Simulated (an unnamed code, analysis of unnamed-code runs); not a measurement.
## V_O (site 2) (0) in a 96-atom cell of TiAl2O5 (Cmcm)

One charge state (0) of a vacancy in TiAl2O5 (Cmcm), run in a cell of 96 host atoms with 1 O taken out.

Program: the unnamed code. Level of theory: plane-wave PAW DFT, PBEsol; relaxation and single points of a defect supercell. Results are calculated unless marked as measured.

## Step 1: The structure

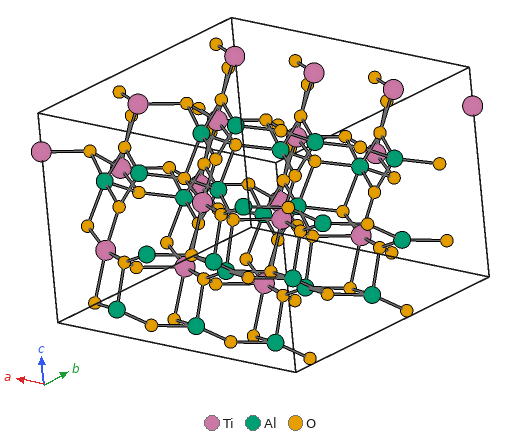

The cell as given, from a free direction (titanium pink, aluminium teal, oxygen orange). Bonds to atoms that aren't drawn are left out. Some periodic images of atoms are drawn too.

The cell holds 95 atoms: 12 Ti, 24 Al and 59 O. Cell: a = 10.812 Å, b = 10.030 Å, c = 9.641 Å, α = 90.0°, β = 90.0°, γ = 111.1°. It derives from TiAl2O5 (space group Cmcm). Nearest the centre at fractional (0.396, 0.688, 0.433): Al22 at 1.86 Å, Al54 at 1.86 Å, Al53 at 2.00 Å, Ti49 at 2.13 Å, O25 at 2.50 Å, O57 at 2.50 Å, O62 at 2.55 Å, O29 at 2.56 Å.

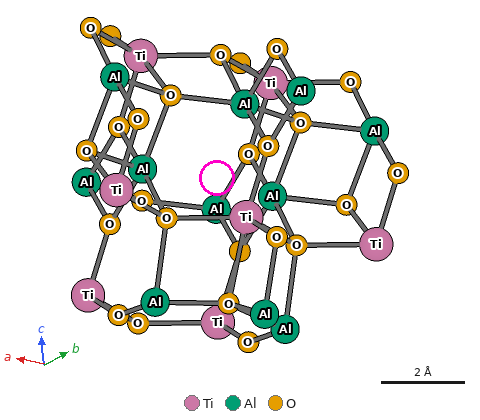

The atoms within 5 Å of the centre. A ring marks the centre wherever it is empty.

Screening for the image-charge correction: ε∞ = (4.04, 4.01, 4.42), ε0 = (10.47, 9.50, 23.16), from a response run on this crystal (DFPT, PBEsol) at that run's own cell.

The cell's shortest repeat is 9.6 Å.

Spin is on, and the cell's moment is fixed at 2 μB.

## Step 2: Geometry, PBEsol

Each atom starts 0.03 Å or so off its site in a random direction. Forces are taken at the zone centre alone. The moment is locked at 2 μB to get this spin state; other moments, where tried, are runs of their own.

Contents of q0_M2.relax_smeared/input.yaml:

```yaml
crystal:
  lattice:
    - [-3.60384442, 0.0, 0.0]
    - [1.80192221, -4.68023233, 0.0]
    - [0.0, 0.0, 9.64149422]
  atoms:
    - { symbol: Ti, position: [0.31511455, 0.6302291, 0.25] }
    - { symbol: Ti, position: [0.68488545, 0.3697709, 0.75] }
    - { symbol: Al, position: [0.3592375, 0.71847499, 0.94385021] }
    - { symbol: Al, position: [0.6407625, 0.28152501, 0.05614979] }
    - { symbol: Al, position: [0.3592375, 0.71847499, 0.55614979] }
    - { symbol: Al, position: [0.6407625, 0.28152501, 0.44385021] }
    - { symbol: O, position: [0.18764941, 0.37529883, 0.06674334] }
    - { symbol: O, position: [0.81235059, 0.62470117, 0.93325666] }
    - { symbol: O, position: [0.81235059, 0.62470117, 0.56674334] }
    - { symbol: O, position: [0.18764941, 0.37529883, 0.43325666] }
    - { symbol: O, position: [0.4553213, 0.91064261, 0.11760341] }
    - { symbol: O, position: [0.5446787, 0.08935739, 0.88239659] }
    - { symbol: O, position: [0.7357844, 0.47156881, 0.25] }
    - { symbol: O, position: [0.2642156, 0.52843119, 0.75] }
    - { symbol: O, position: [0.4553213, 0.91064261, 0.38239659] }
    - { symbol: O, position: [0.5446787, 0.08935739, 0.61760341] }
  supercell: [3, 2, 1]
  defects: [{ vacancy: 57 }]
basis:
  ecutwfc: 420
  xc_grid: 2
hamiltonian:
  xc: pbesol
kpoints:
  mp_grid: { grid: [1, 1, 1] }
magnetization:
  spin_polarized: true
  initial_magnetization: 2
  spin_locking: { lock_magnetization: hard }
scf:
  occupations: { method: fermi_dirac, width: 0.01 }
  max_iter: 80
output:
  forces: true
  charged_corrections: { epsilon: [4.04, 4.01, 4.42], static_epsilon: [10.47, 9.5, 23.16] }
relax:
  f_tol: 0.01
  max_steps: 80
  random_displacement: { amplitude: 0.03, seed: 9 }
checkpoint:
  write: "../q0_M2.relax_smeared.run"
  compress: false
  write_wavefunctions: true
  write_every: 100000
```

Launch:

```console
$ dft run input.yaml --threads 4 --pin off --max-ram 7536MiB --backend cpu --events-out ev --progress --plain --runs-dir out
```

Numbers of over 12 decimals in the logs are rounded to 6 here.

The program printed:

```text
[... repeated set-up lines and file paths are left out, and long positions are rounded to six places ...]
Engine: dft, x86_64-unknown-linux-gnu
Pseudopotentials: kind: paw
Pseudopotential: Ti, paw, valence charge 12, recommended cutoff 420 eV (normal), Ti.paw
Pseudopotential: Al, paw, valence charge 3, recommended cutoff 420 eV (normal), Al.paw
Pseudopotential: O, paw, valence charge 6, recommended cutoff 420 eV (normal), O.paw
Functional definition: PBEsol
  exchange = pbesol_x
  correlation = pbesol_c
Crystal: 95 atoms, lattice volume = 975.729 Å³
Basis set: ecut = 420 eV, 19047 PW (Γ), exchange–correlation on 150×144×144 points (8 copies of the dense FFT grid, shifted against one another)
Bands: 381, of which v1, the nominal top of the filled ones, is band 285 counted from 1 (284 counted from 0)
Symmetry: 1 space group operations
k-points: 1
Non-local potential: Ti, projectors of the file, l = 0: 3, l = 1: 2, l = 2: 3, l = 3: 1
Non-local potential: Al, projectors of the file, l = 0: 2, l = 1: 2, l = 2: 1
Non-local potential: O, projectors of the file, l = 0: 2, l = 1: 2, l = 2: 1
PAW form: soft (Blöchl's): semilocal exchange-correlation on the pseudo side does not see the compensation charge
PAW frozen core: Ti, regenerated for the run's functional, and the local potential with it (the file was generated under x = pbe(κ = 0.804, μ = 0.219515), c = pbe(β = 0.066725))
PAW frozen core: Al, regenerated for the run's functional, and the local potential with it (the file was generated under x = pbe(κ = 0.804, μ = 0.219515), c = pbe(β = 0.066725))
PAW frozen core: O, regenerated for the run's functional, and the local potential with it (the file was generated under x = pbe(κ = 0.804, μ = 0.219515), c = pbe(β = 0.066725))
PAW one-centre angular grid: Ti, 590 points (default); XC on 64 Gauss nodes
PAW one-centre angular grid: Al, 110 points (default); XC on 64 Gauss nodes
PAW one-centre angular grid: O, 110 points (default); XC on 64 Gauss nodes
Initial density: superposition of atomic densities (chi_scale 0.1, normalization cell, long waves kept (reshape's long-wave potential 0.20 eV rms))
Starting moments: Σ|m| = 2 μB on 95 of 95 sites
Initial wavefunctions: pseudopotential atomic-orbital guess
Functional: x = pbesol(κ = 0.804, μ = 0.123457), c = pbesol(β = 0.046)
SCF iter   1: F=—  HF=-75532.953740 eV  |F-HF|=—  |Δ(HF+E_count)|=         —  Δρ=4.99e-2 (↑4.99e-2 ↓4.25e-2)  dr2=1.23e2  dr2_m=1.20e0  M=2.000 μB ∫|m|=2.052 μB  β_m=0.30  ethr=3.10e-3  ⟨swp⟩=6.0  Hψ=3230  notcnv=0  defer=24
preconditioner: auto → Resta (q_TF=auto, 2.494 Å⁻¹)  ε∞=5.4  [insulator: Δε(μ)=0.274 eV  Ē_g=12.389 eV  σ=0.010 eV  W_gap=1.00  n_scr=250 (ndim 8)  ℏωp=25.9 eV  f_vac=0.000  D(μ)=0.00/eV (n_scr^D=0)  ε∞_Penn≈5.4]
spin=Collinear: Resta preconditioning applied to the charge; magnetization (m = ρ↑ − ρ↓) channel mixes plain (no charge-response kernel on spin).
SCF iter   2: F=—  HF=-75513.768242 eV  |F-HF|=—  |Δ(HF+E_count)|=    1.92e1  Δρ=2.86e-2 (↑2.86e-2 ↓2.73e-2)  dr2=4.17e1  dr2_m=2.01e-1  M=2.000 μB ∫|m|=2.042 μB  β_m=0.41  ethr=3.10e-3  ⟨swp⟩=2.0  Hψ=1449  notcnv=0  defer=169
SCF iter   3: F=—  HF=-75505.739197 eV  |F-HF|=—  |Δ(HF+E_count)|=    8.03e0  Δρ=2.38e-2 (↑2.38e-2 ↓1.64e-2)  dr2=2.08e1  dr2_m=4.51e-1  M=2.000 μB ∫|m|=2.085 μB  β_m=0.42  ethr=3.10e-3  ⟨swp⟩=2.5  Hψ=1764  notcnv=0  defer=168
SCF iter   4: F=—  HF=-75503.027182 eV  |F-HF|=—  |Δ(HF+E_count)|=    2.71e0  Δρ=1.15e-2 (↑1.15e-2 ↓9.13e-3)  dr2=3.53e0  dr2_m=7.95e-2  M=2.000 μB ∫|m|=2.091 μB  β_m=0.48  ethr=3.10e-3  ⟨swp⟩=3.0  Hψ=1709  notcnv=0  defer=171
SCF iter   5: F=—  HF=-75502.711035 eV  |F-HF|=—  |Δ(HF+E_count)|=   3.16e-1  Δρ=7.36e-3 (↑7.36e-3 ↓4.51e-3)  dr2=1.51e0  dr2_m=6.92e-2  M=2.000 μB ∫|m|=2.116 μB  β_m=0.49  ethr=6.20e-4  ⟨swp⟩=3.5  Hψ=1722  notcnv=0  defer=171
SCF iter   6: F=—  HF=-75502.668661 eV  |F-HF|=—  |Δ(HF+E_count)|=   4.24e-2  Δρ=3.95e-3 (↑3.95e-3 ↓1.69e-3)  dr2=4.16e-1  dr2_m=2.92e-2  M=2.000 μB ∫|m|=2.134 μB  β_m=0.49  ethr=2.65e-4  ⟨swp⟩=5.0  Hψ=1509  notcnv=0  defer=169
SCF iter   7: F=—  HF=-75502.690634 eV  |F-HF|=—  |Δ(HF+E_count)|=   2.20e-2  Δρ=2.51e-3 (↑2.51e-3 ↓1.02e-3)  dr2=1.63e-1  dr2_m=1.08e-2  M=2.000 μB ∫|m|=2.159 μB  β_m=0.48  ethr=7.30e-5  ⟨swp⟩=6.5  Hψ=782  notcnv=0  defer=168
SCF iter   8: F=—  HF=-75502.702670 eV  |F-HF|=—  |Δ(HF+E_count)|=   1.20e-2  Δρ=1.00e-3 (↑1.00e-3 ↓7.43e-4)  dr2=3.46e-2  dr2_m=1.05e-3  M=2.000 μB ∫|m|=2.153 μB  β_m=0.48  ethr=2.87e-5  ⟨swp⟩=7.5  Hψ=959  notcnv=0  defer=165
SCF iter   9: F=—  HF=-75502.715485 eV  |F-HF|=—  |Δ(HF+E_count)|=   1.28e-2  Δρ=8.82e-4 (↑8.82e-4 ↓3.34e-4)  dr2=1.97e-2  dr2_m=1.57e-3  M=2.000 μB ∫|m|=2.159 μB  β_m=0.56  ethr=6.07e-6  ⟨swp⟩=6.0  Hψ=1053  notcnv=0  defer=165
SCF iter  10: F=—  HF=-75502.722789 eV  |F-HF|=—  |Δ(HF+E_count)|=   7.30e-3  Δρ=6.40e-4 (↑6.40e-4 ↓2.92e-4)  dr2=1.26e-2  dr2_m=5.01e-4  M=2.000 μB ∫|m|=2.154 μB  β_m=0.45  ethr=3.45e-6  ⟨swp⟩=5.5  Hψ=1375  notcnv=0  defer=165
SCF iter  11: F=—  HF=-75502.723698 eV  |F-HF|=—  |Δ(HF+E_count)|=   9.09e-4  Δρ=4.70e-4 (↑4.70e-4 ↓1.05e-4)  dr2=4.56e-3  dr2_m=4.42e-4  M=2.000 μB ∫|m|=2.154 μB  β_m=0.45  ethr=2.21e-6  ⟨swp⟩=5.5  Hψ=1208  notcnv=0  defer=165
SCF iter  12: F=—  HF=-75502.723863 eV  |F-HF|=—  |Δ(HF+E_count)|=   1.65e-4  Δρ=1.17e-4 (↑1.17e-4 ↓6.45e-5)  dr2=3.53e-4  dr2_m=2.33e-5  M=2.000 μB ∫|m|=2.155 μB  β_m=0.59  ethr=8.00e-7  ⟨swp⟩=3.0  Hψ=612  notcnv=0  defer=165
SCF iter  13: F=—  HF=-75502.725735 eV  |F-HF|=—  |Δ(HF+E_count)|=   1.87e-3  Δρ=7.54e-5 (↑7.54e-5 ↓4.53e-5)  dr2=1.85e-4  dr2_m=5.39e-6  M=2.000 μB ∫|m|=2.155 μB  β_m=0.52  ethr=6.19e-8  ⟨swp⟩=2.0  Hψ=1314  notcnv=0  defer=165
SCF iter  14: F=—  HF=-75502.725741 eV  |F-HF|=—  |Δ(HF+E_count)|=   5.84e-6  Δρ=6.20e-5 (↑6.20e-5 ↓2.38e-5)  dr2=7.68e-5  dr2_m=8.07e-6  M=2.000 μB ∫|m|=2.154 μB  β_m=0.56  ethr=3.24e-8  ⟨swp⟩=2.0  Hψ=1080  notcnv=0  defer=165
SCF iter  15: F=—  HF=-75502.725749 eV  |F-HF|=—  |Δ(HF+E_count)|=   8.08e-6  Δρ=2.46e-5 (↑2.46e-5 ↓1.32e-5)  dr2=1.59e-5  dr2_m=9.19e-7  M=2.000 μB ∫|m|=2.154 μB  β_m=0.54  ethr=1.35e-8  ⟨swp⟩=2.0  Hψ=871  notcnv=0  defer=165
SCF iter  16: F=—  HF=-75502.725751 eV  |F-HF|=—  |Δ(HF+E_count)|=   1.74e-6  Δρ=1.33e-5 (↑1.33e-5 ↓8.19e-6)  dr2=5.36e-6  dr2_m=1.90e-7  M=2.000 μB ∫|m|=2.154 μB  β_m=0.48  ethr=2.78e-9  ⟨swp⟩=2.0  Hψ=1107  notcnv=0  defer=165
SCF iter  17: F=—  HF=-75502.725751 eV  |F-HF|=—  |Δ(HF+E_count)|=   6.53e-7  Δρ=8.44e-6 (↑8.44e-6 ↓3.58e-6)  dr2=1.92e-6  dr2_m=1.05e-7  M=2.000 μB ∫|m|=2.154 μB  β_m=0.41  ethr=4.39e-10  ⟨swp⟩=3.0  Hψ=1895  notcnv=0
[...]
[... the SCF cycles and remarks between the steps are left out from here to the last step ...]
relax step   2: F+E_penalty+E_count = -75503.82855571 eV  Δ(F+E_penalty+E_count) = -1.103e0 eV  max|allowed force component| = 1.277e0 eV/Å  Δτ_max = 0.0777 Å  (10 SCF iters, dr2 threshold 1.00e-4 eV, accepted)
relax step   3: F+E_penalty+E_count = -75504.39647584 eV  Δ(F+E_penalty+E_count) = -5.679e-1 eV  max|allowed force component| = 3.858e-1 eV/Å  Δτ_max = 0.1247 Å  (10 SCF iters, dr2 threshold 1.00e-4 eV, accepted)
relax step   4: F+E_penalty+E_count = -75504.41003558 eV  Δ(F+E_penalty+E_count) = -1.356e-2 eV  max|allowed force component| = 9.514e-2 eV/Å  Δτ_max = 0.0261 Å  (9 SCF iters, dr2 threshold 1.36e-5 eV, accepted)
relax step   5: F+E_penalty+E_count = -75504.41166089 eV  Δ(F+E_penalty+E_count) = -1.625e-3 eV  max|allowed force component| = 1.174e-2 eV/Å  Δτ_max = 0.0080 Å  (10 SCF iters, dr2 threshold 5.66e-7 eV, accepted)
SCF iter   1: F=—  HF=-75504.410126 eV  |F-HF|=—  |Δ(HF+E_count)|=         —  Δρ=5.50e-5 (↑5.50e-5 ↓5.41e-5)  dr2=9.25e-5  dr2_m=1.54e-6  M=2.000 μB ∫|m|=2.221 μB  β_m=0.30  ethr=1.76e-7  ⟨swp⟩=4.0  Hψ=1746  notcnv=0  defer=159
SCF iter   2: F=—  HF=-75504.411748 eV  |F-HF|=—  |Δ(HF+E_count)|=   1.62e-3  Δρ=3.83e-5 (↑3.83e-5 ↓3.82e-5)  dr2=4.50e-5  dr2_m=6.24e-7  M=2.000 μB ∫|m|=2.221 μB  β_m=0.57  ethr=1.62e-8  ⟨swp⟩=1.0  Hψ=878  notcnv=0  defer=159
SCF iter   3: F=—  HF=-75504.411745 eV  |F-HF|=—  |Δ(HF+E_count)|=   2.62e-6  Δρ=6.82e-5 (↑6.82e-5 ↓1.80e-5)  dr2=1.29e-4  dr2_m=7.58e-6  M=2.000 μB ∫|m|=2.221 μB  β_m=0.42  ethr=7.90e-9  ⟨swp⟩=2.0  Hψ=1158  notcnv=0  defer=159  recentre
SCF iter   4: F=—  HF=-75504.411737 eV  |F-HF|=—  |Δ(HF+E_count)|=   8.21e-6  Δρ=1.41e-5 (↑1.41e-5 ↓6.57e-6)  dr2=5.49e-6  dr2_m=2.88e-7  M=2.000 μB ∫|m|=2.221 μB  β_m=0.41  ethr=7.90e-9  ⟨swp⟩=2.0  Hψ=1143  notcnv=0  defer=159
SCF iter   5: F=—  HF=-75504.411737 eV  |F-HF|=—  |Δ(HF+E_count)|=   2.88e-7  Δρ=5.73e-6 (↑5.73e-6 ↓3.89e-6)  dr2=9.74e-7  dr2_m=3.20e-8  M=2.000 μB ∫|m|=2.221 μB  β_m=0.42  ethr=9.63e-10  ⟨swp⟩=2.0  Hψ=736  notcnv=0  defer=159
SCF iter   6: F=—  HF=-75504.411737 eV  |F-HF|=—  |Δ(HF+E_count)|=   3.66e-8  Δρ=3.57e-6 (↑3.57e-6 ↓2.37e-6)  dr2=3.31e-7  dr2_m=1.53e-8  M=2.000 μB ∫|m|=2.221 μB  β_m=0.46  ethr=1.71e-10  ⟨swp⟩=2.0  Hψ=910  notcnv=0  defer=159
SCF iter   7: F=—  HF=-75504.411737 eV  |F-HF|=—  |Δ(HF+E_count)|=   8.34e-9  Δρ=1.89e-6 (↑1.89e-6 ↓1.27e-6)  dr2=1.27e-7  dr2_m=3.18e-9  M=2.000 μB ∫|m|=2.221 μB  β_m=0.41  ethr=5.81e-11  ⟨swp⟩=2.0  Hψ=931  notcnv=0  defer=159
iter 8 did not close the SCF: its close was put off for a magnetic moment that had not settled (scf_convergence_deferred on its scf_iter line)
SCF iter   8: F=-75504.411737 eV  HF=-75504.411737 eV  |F-HF|=3.48e-9  |Δ(HF+E_count)|=   1.38e-9  Δρ=6.72e-7 (↑6.72e-7 ↓5.51e-7)  dr2=1.21e-8  dr2_m=5.80e-10  M=2.000 μB ∫|m|=2.221 μB  β_m=0.51  ethr=1.75e-11  ⟨swp⟩=2.5  Hψ=1342  notcnv=0
SCF iter   9: F=-75504.411737 eV  HF=-75504.411737 eV  |F-HF|=3.42e-9  |Δ(HF+E_count)|=   5.60e-9  Δρ=5.02e-7 (↑5.02e-7 ↓3.35e-7)  dr2=8.09e-9  dr2_m=2.54e-10  M=2.000 μB ∫|m|=2.221 μB  ethr=2.13e-12  ⟨swp⟩=1.0  Hψ=1886  notcnv=0
SCF 6 converged in 9 iterations: F = -75504.411737 eV  dr2 = 8.09e-9
relax step   6: F+E_penalty+E_count = -75504.41173670 eV  Δ(F+E_penalty+E_count) = -7.580e-5 eV  max|allowed force component| = 4.124e-3 eV/Å  Δτ_max = 0.0018 Å  (9 SCF iters, accepted)
NSCF: frozen V_eff on 1 k-points
the band table was solved once a step of the walk had ended and its energy, with any forces and stress, was formed, with the checks that follow a solve (3223 applications of the Hamiltonian). They found nothing against the state; [...]
SCF converged after 9 iterations
Stability checked in part: among states of this total moment the steps that led to this state did not find it unstable. No probe was made; neither looks for a lower state of another moment (fixed_total_moment; see scf.lower_state_search)
Magnetization: 2.0000 μB (286.0000 up, 284.0000 down)
Absolute magnetization: 2.2212 μB (∫|ρ↑−ρ↓|, with the PAW one-centre terms)
Spin contamination: 0.0045 ħ² per cell (⟨S²⟩ above its minimum at these occupations)
Per-site moments (μB) at R_I (Å): [(0.065743, 0.760238), (0.057088, 0.758304), (0.000126458, 0.758083), [... 92 left out ...]
Free energy (F): -75504.411737 eV
Harris-Foulkes:  -75504.411737 eV  (|F-HF|=3.42e-9)
Internal energy: -75504.411729 eV  (E = F + TS)
E sigma→0 (E₀):  -75504.411733 eV
Entropy (-TS):   -0.000008 eV (-0.000 meV/atom)
Fermi energy:    9.907593 (↑ 9.913805, ↓ 8.373898) eV
--- Per-component energies (eV) ---
  E_band       = -2799.555725
  E_kinetic    = 14361.346424
  E_local      = -36951.139543  (includes V_loc(G=0)·N_el)
  E_nonlocal   = 3124.206069
  E_hartree    = 14329.921039
  E_xc         = -6475.013775
  E_vxc        = -7768.975471  (∫ρ·V_xc dr)
  E_paw        = -32169.426670  (= ΣΔE_a)
  E_vpaw       = -4224.983621  (= ΣTr[D̂ρ^β])
  E_aug_tail   = 0.148019  (compensation charges beyond the density's cutoff)
  E_ewald      = -31728.667227
  E_core_change = 4.213935  (= ΣΔE_core)
  E_smearing   = -0.000008  (= −TS)
  E_closure    = 0.000000  (closes the sum)
  Σ components = -75504.411737   (vs F -75504.411737, Δ=0.00e0)
--- Forces (eV/Å), atoms counted from 1 ---
  atom   1  Ti     0.00057299     0.00035759     0.00164314
  atom   2  Ti     0.00031929    -0.00050527    -0.00111436
  [... 19 atoms left out ...]
  atom  22  Al    -0.00168979    -0.00023741     0.00004921
  [... 2 atoms left out ...]
  atom  25  O     -0.00120549    -0.00013824    -0.00075920
  [... 3 atoms left out ...]
  atom  29  O      0.00206857     0.00013366    -0.00141771
  [... 2 atoms left out ...]
  atom  32  O     -0.00141538    -0.00131487    -0.00010495
  [... 16 atoms left out ...]
  atom  49  Ti     0.00412417    -0.00261385     0.00135705
  [... 3 atoms left out ...]
  atom  53  Al    -0.00130619    -0.00026487     0.00068167
  atom  54  Al    -0.00004655    -0.00002286     0.00051779
  [... 2 atoms left out ...]
  atom  57  O      0.00062805    -0.00024645     0.00004462
  [... 2 atoms left out ...]
  atom  60  O      0.00277695     0.00014618     0.00131030
  [... 1 atom left out ...]
  atom  62  O     -0.00232292    -0.00002563    -0.00111742
  [... 33 atoms left out ...]
  max |Σ_I F_I| component: 2.66e-5 eV/Å
--- Band table (eV) ---
  k-point 0 ↑: bands = ["-49.1203", "-49.1129", "-49.1018", "-49.0995", [... 373 left out ...] "17.3535", "17.4886", "17.5167", "17.7022"]
  k-point 0 ↓: bands = ["-49.0101", "-48.9981", "-48.9908", "-48.9875", [... 373 left out ...] "17.3984", "17.5427", "17.6072", "17.7511"]
--- Relaxed structure (6 steps of the walk, 6 accepted, 0 SCFs on fresh bases) ---
  F+E_penalty+E_count = -75504.41173670 eV   max|allowed force component| = 4.124e-3 eV/Å
  atoms:
    - { symbol: Ti, position: [0.104333, 0.311503, 0.248957] }
    - { symbol: Ti, position: [0.228712, 0.184524, 0.750141] }
    [... 19 atoms left out ...]
    - { symbol: Al, position: [0.202428, 0.635804, 0.442929] }
    [... 2 atoms left out ...]
    - { symbol: O, position: [0.276011, 0.803928, 0.557755] }
    [... 3 atoms left out ...]
    - { symbol: O, position: [0.247943, 0.730098, 0.260471] }
    [... 2 atoms left out ...]
    - { symbol: O, position: [0.185297, 0.543140, 0.615149] }
    [... 16 atoms left out ...]
    - { symbol: Ti, position: [0.439162, 0.817213, 0.245889] }
    [... 3 atoms left out ...]
    - { symbol: Al, position: [0.457191, 0.871764, 0.567858] }
    - { symbol: Al, position: [0.555117, 0.637467, 0.442603] }
    [... 2 atoms left out ...]
    - { symbol: O, position: [0.594246, 0.805598, 0.558006] }
    [... 2 atoms left out ...]
    - { symbol: O, position: [0.573265, 0.731413, 0.259579] }
    [... 1 atom left out ...]
    - { symbol: O, position: [0.482833, 0.949166, 0.387529] }
    [... 33 atoms left out ...]
```

It took 2.4 min on 4 threads of Intel Xeon Platinum 8488C (Sapphire Rapids), shared host; peak memory 2.4 GiB.

Relaxation path:

```csv
step,energy less that of the first step (eV),largest force component (eV/Å)
1,0.0000,2.4388
2,-1.1028,1.2766
3,-1.6707,0.3858
4,-1.6843,0.0951
5,-1.6859,0.0117
6,-1.6860,0.0041
```

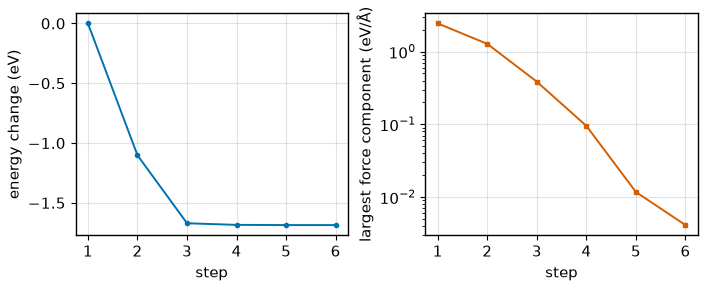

Energy and largest force along the relaxation.

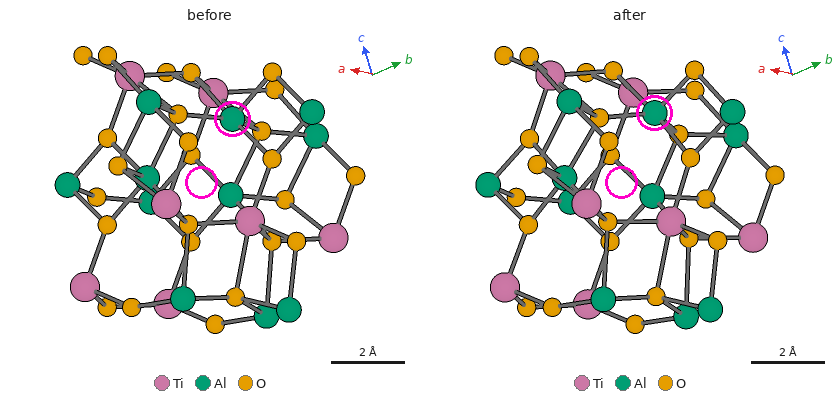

Before and after: the atoms that start within 5 Å of the centre. Al53, which moves most, is ringed if it is among them. A ring with no atom in it marks the empty centre.

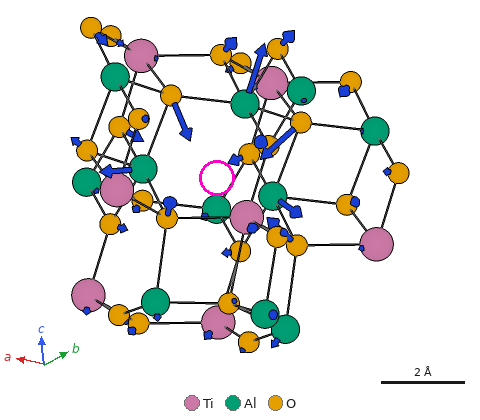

Displacements in the relaxation from the typed sites near the centre, exaggerated; the longest in the cell stands for 0.16 Å. A ring marks the centre wherever it is empty.

The atoms that moved most (Å, from the sites as typed, ahead of the random displacement):

```csv
atom,dx,dy,dz,length
Al53,0.001,-0.118,0.113,0.163
O25,-0.086,0.078,-0.087,0.145
O57,0.083,0.063,-0.085,0.134
O29,-0.049,0.053,0.101,0.124
Al22,0.104,0.046,-0.009,0.114
O60,0.043,0.040,0.092,0.109
Al54,-0.100,0.030,-0.012,0.105
Ti34,0.000,-0.082,0.026,0.086
```

The largest force component ends at 0.0041 eV/Å, within the tolerance of 0.01 eV/Å. The energy fell by 1.69 eV, counted from the randomly displaced start.

The atoms nearest to the centre after the run:

```csv
atom,distance (Å)
Al54,1.962
Al22,1.968
Al53,2.157
Ti49,2.176
O25,2.359
O57,2.371
O29,2.450
O60,2.464
O62,2.487
```

[end of part 1 of 2]

[Logs are printed without paths, hosts, clocks, repeated set-up lines and the standing remarks that a program may print on its own settings, such as how far it seeks lower states.]

[Hosts, paths, dates, database ids (printed as entryN), source tags and the programs' standing remarks are cut or masked in the printed files.]

[A defect's name tells the site on which it was built; relaxed atoms can leave that site.]

[For some hosts the program warned that the k-mesh of the response run may be too coarse for force constants and the static dielectric constant; such warnings are not shown here.]
